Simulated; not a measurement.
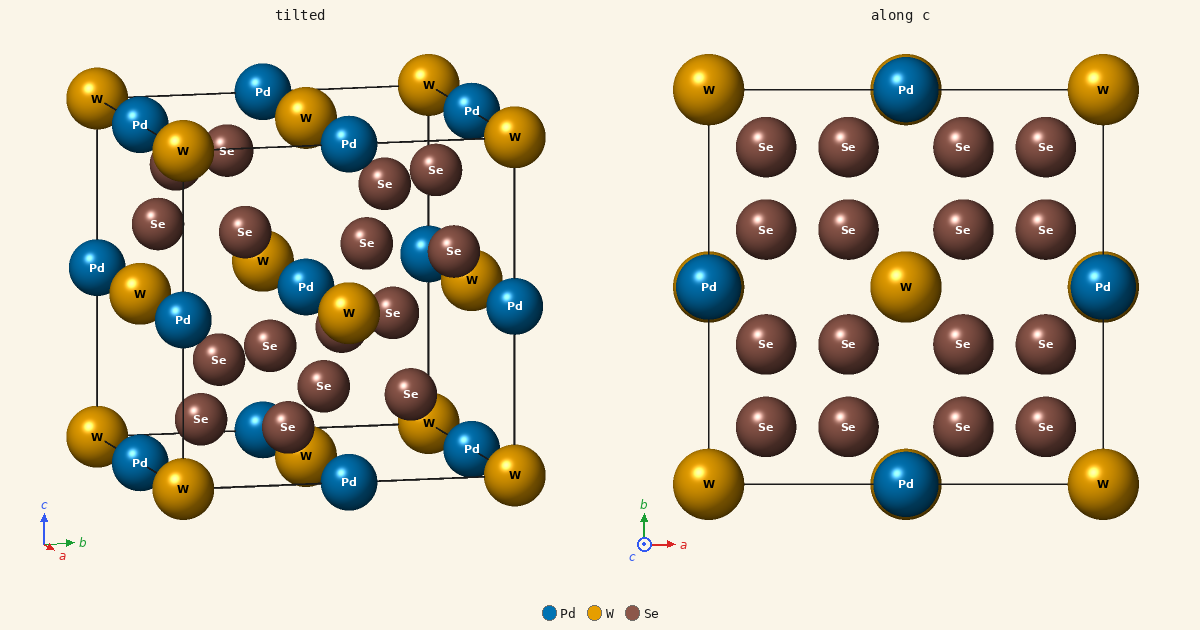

We look at a spheres-only model of the crystal slightly off an axis and along the c axis. The conventional unit cell is drawn as a box. Cell: a = 9.26 Å, b = 9.26 Å, c = 9.26 Å, α = 90.00°, β = 90.00°, γ = 90.00°.

The cell started as a structure type filled with these elements by a generator (whether the compound takes this form wasn't checked). Earlier steps of the study may have refined or changed the cell and positions. An electronic-structure calculation with the program was run on it.

### What is this?

Its composition is PdWSe$_{4}$. The lattice is face-centred cubic and the space group F-43m (No. 216). The cell comprises 4 formula units: 4 Pd, 4 W, 16 Se.

Method used: DFT PBE, scalar-relativistic, plane waves, PAW. It ran with a basis cut at 420 eV, k-points about 0.15 Å⁻¹ apart, Gaussian smearing of 0.1 eV, no spin polarisation.

### What does the calculation say: metal or gapped?

A metal: bands cross the Fermi level.

### How charged are the atoms, by the Bader scheme?

Pd +0.01 e; W +0.40 e; Se -0.10 e.

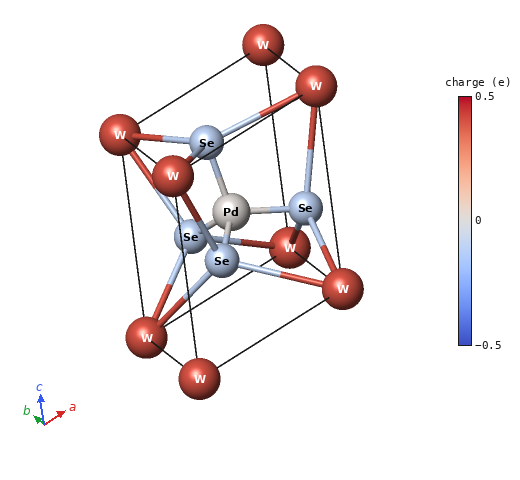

The atoms coloured by those charges. The run's cell of 6 atoms is drawn, so axes and origin can differ from the first picture.

### Do the forces and the stress vanish for this geometry?

Yes. All forces vanish to within 0.01 eV/Å. The pressure is 0.0 GPa, close to zero.

Cost: the PBE single point behind this (6 atoms in its input) needed 3.9 min (wall time) on one thread of Intel Xeon at 2.5 GHz (Skylake/Cascade Lake), with a peak memory of 0.91 GiB. Launch command: `dft run input.yaml --threads 1 --pin off --max-ram 2560MiB --backend cpu --events-out ev --progress --plain --runs-dir out`. The host was shared, so the time is rough. The program was a development build.
